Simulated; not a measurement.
## Ir: single-point calculation

System: Ir (Fm-3m, 1 atom in the cell).
Method: DFT, PBE, plane waves, PAW, no spin polarisation.

The structure was made by swapping elements on the sites of another compound; it need not be a known phase. Figures and captions count atoms from 1; the log counts them from 0 in places.

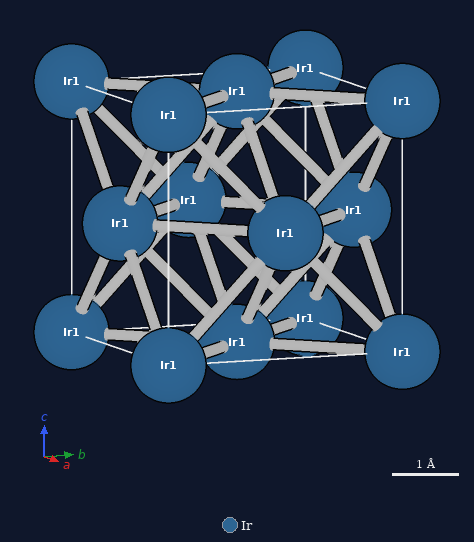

The structure as given in the input (ball-and-stick view of the cell 4 times as large as that of the calculation, set on its symmetry axes, seen slightly off an axis; atoms are numbered from 1 in the order of the input). Near neighbours in the crystal (not all of them lie inside the picture): Ir has 12 Ir at 2.74 Å.

Input:
```yaml
crystal:
  lattice:
    - [0.0, 1.9353225075, 1.9353225075]
    - [1.9353225075, 0.0, 1.9353225075]
    - [1.9353225075, 1.9353225075, 0.0]
  atoms:
    - { symbol: Ir, position: [0.0, 0.0, 0.0] }
basis:
  ecutwfc: 420
kpoints:
  mp_grid: { grid: [18, 18, 18] }
hamiltonian:
  xc: pbe
scf:
  occupations: { method: gaussian, width: 0.1 }
  lower_state_search: "off"
output:
  forces: true
  eigenvalues: true
  stress: true
```

Run on 1 thread of Arm Neoverse V2, 240 GiB of memory available, shared host.

Run as:
```bash
dft run input.yaml --threads 1 --pin off --max-ram 2560MiB --backend cpu --events-out ev --progress --plain --runs-dir out
```

What the program printed:
```
Engine: dft, aarch64-unknown-linux-gnu
Pseudopotentials: kind: paw
Pseudopotential: Ir, paw, valence charge 17, recommended cutoff 420 eV (normal), Ir.paw
Functional definition: PBE
  parameter kappa = 0.804
  parameter beta = 0.06672455060314922
  exchange = pbe_x(kappa = kappa, mu = beta*pi^2/3)
  correlation = pbe_c(beta = beta)
Crystal: 1 atoms, lattice volume = 14.497 Å³
Basis set: ecut = 420 eV, 283 PW (Γ), exchange–correlation on 40×40×40 points (8 copies of the dense FFT grid, shifted against one another)
Bands: 13, of which v1, the nominal top of the filled ones, is band 9 counted from 1 (8 counted from 0)
Symmetry: 48 space group operations
Space group: Fm-3m (ITA 225), of the structure as read, at distance tolerance 2.4e-5 Å
k-points: 195 of 5832
Non-local potential: Ir, projectors of the file, l = 0: 3, l = 1: 2, l = 2: 2, l = 3: 1
PAW form: soft (Blöchl's): semilocal exchange-correlation on the pseudo side does not see the compensation charge
PAW one-centre angular grid: Ir, 590 points (default); XC on 64 Gauss nodes
Initial density: superposition of atomic densities (neutral atoms: chi_scale 0, normalization atom), corrected by the library's trained network
Initial wavefunctions: pseudopotential atomic-orbital guess
Functional: x = pbe(κ = 0.804, μ = 0.2195149727645171), c = pbe(β = 0.06672455060314922)
SCF iter   1: F=—  HF=-11935.312355 eV  |F-HF|=—  |Δ(HF+E_count)|=         —  Δρ=3.90e-3  dr2=2.79e-4  ethr=1.77e-3  ⟨swp⟩=5.0  Hψ=12739  notcnv=0
preconditioner: auto → none  [metal: Δε(μ)=0.009 eV  Ē_g=13.939 eV  σ=0.100 eV  W_gap=0.05  n_scr=0 (ndim 8)  ℏωp=29.3 eV  f_vac=0.000  D(μ)=1.06/eV (n_scr^D=14)]
SCF iter   2: F=—  HF=-11935.313087 eV  |F-HF|=—  |Δ(HF+E_count)|=   7.32e-4  Δρ=2.02e-3  dr2=7.85e-5  ethr=1.64e-6  ⟨swp⟩=2.6  Hψ=5415  notcnv=0
SCF iter   3: F=—  HF=-11935.313399 eV  |F-HF|=—  |Δ(HF+E_count)|=   3.12e-4  Δρ=3.22e-4  dr2=1.44e-5  ethr=4.62e-7  ⟨swp⟩=2.0  Hψ=3354  notcnv=0
SCF iter   4: F=—  HF=-11935.313394 eV  |F-HF|=—  |Δ(HF+E_count)|=   4.67e-6  Δρ=8.54e-5  dr2=7.40e-7  ethr=8.50e-8  ⟨swp⟩=2.3  Hψ=3358  notcnv=0
iter 5 did not close the SCF: its close was put off for the readings that it lacked (scf_convergence_deferred on its scf_iter line)
SCF iter   5: F=-11935.313394 eV  HF=-11935.313394 eV  |F-HF|=3.34e-8  |Δ(HF+E_count)|=   1.98e-7  Δρ=3.14e-5  dr2=8.09e-8  ethr=4.35e-9  ⟨swp⟩=1.7  Hψ=2969  notcnv=0
SCF iter   6: F=-11935.313394 eV  HF=-11935.313394 eV  |F-HF|=6.29e-10  |Δ(HF+E_count)|=   1.49e-8  Δρ=3.02e-6  dr2=9.55e-10  ethr=4.76e-10  ⟨swp⟩=3.4  Hψ=9069  notcnv=0
SCF 1 converged in 6 iterations: F = -11935.313394 eV  dr2 = 9.55e-10
  greatest PAW one-centre occupation: 1.000 electrons in one spin orbital (limit 2), on the Ir atom at site 0 (counted from 0), in its partial waves of l = 0
SCF converged after 6 iterations
Free energy (F): -11935.313394 eV
Harris-Foulkes:  -11935.313394 eV  (|F-HF|=6.29e-10)
Internal energy: -11935.308092 eV  (E = F + TS)
E sigma→0 (E₀):  -11935.310743 eV
Entropy (-TS):   -0.005302 eV (-5.302 meV/atom)
Fermi energy:    25.077289 eV
--- Per-component energies (eV) ---
  E_band       = -93.841873
  E_kinetic    = 622.430232
  E_local      = -1091.701726  (includes V_loc(G=0)·N_el)
  E_nonlocal   = 72.521609
  E_hartree    = 417.295488
  E_xc         = -267.838637
  E_vxc        = -299.924884  (∫ρ·V_xc dr)
  E_paw        = -9223.323544  (= ΣΔE_a)
  E_vpaw       = -231.759200  (= ΣTr[D̂ρ^β])
  E_aug_tail   = 0.000054  (compensation charges beyond the density's cutoff)
  E_ewald      = -2464.691567
  E_smearing   = -0.005302  (= −TS)
  E_closure    = 0.000000  (closes the sum)
  Σ components = -11935.313394   (vs F -11935.313394, Δ=0.00e0)
--- Forces (eV/Å), atoms counted from 1 ---
  atom   1  Ir     0.00000000     0.00000000     0.00000000
  max |Σ_I F_I| component: 6.16e-32 eV/Å
--- Stress (GPa, compression-positive) ---
       -0.016190      -0.000000       0.000000
        0.000000      -0.016190       0.000000
        0.000000       0.000000      -0.016190
  P = ⅓ Tr σ = -0.0162 GPa (-0.162 kbar)
--- Band table (eV; the first three rows and the last of 195) ---
  k-point 0: bands = ["-67.7585", "-24.2653", "-24.2653", "-24.2653", "14.1764", "21.2971", "21.2971", "21.2971", "23.8890", "23.8890", "38.7152", "44.0917", "44.0917"]
  k-point 1: bands = ["-67.7568", "-24.2880", "-24.2684", "-24.2684", "14.3112", "21.2253", "21.3549", "21.3549", "23.8513", "23.8513", "38.9467", "43.4453", "44.3139"]
  k-point 2: bands = ["-67.7517", "-24.3529", "-24.2774", "-24.2774", "14.7021", "21.0410", "21.5064", "21.5064", "23.7692", "23.7692", "39.5834", "42.1207", "44.9621"]
  k-point 194: bands = ["-67.6803", "-24.7799", "-24.7080", "-24.5409", "18.9274", "19.8468", "20.8668", "23.4082", "26.4749", "33.0050", "33.2218", "34.5069", "38.0569"]
```

Key numbers:

```json
{"quantity": "outcome", "value": "converged"}
{"quantity": "space group (tolerance 0.01 Å)", "value": "Fm-3m (225)"}
{"quantity": "electrons treated", "value": "17"}
{"quantity": "free energy", "value": "−11935.3134 eV"}
{"quantity": "Fermi energy", "value": "25.077 eV"}
{"quantity": "gap on the k-point mesh", "value": "none (metallic)"}
{"quantity": "pressure", "value": "−0.02 GPa"}
{"quantity": "largest force (length of the vector)", "value": "under 0.001 eV/Å"}
{"quantity": "wall time", "value": "1.8 s"}
{"quantity": "peak memory", "value": "0.36 GiB"}
```

Notes:

Settings chosen away from the usual ones: scf.lower_state_search set to off. Spin–orbit coupling is left out, which matters for Ir.
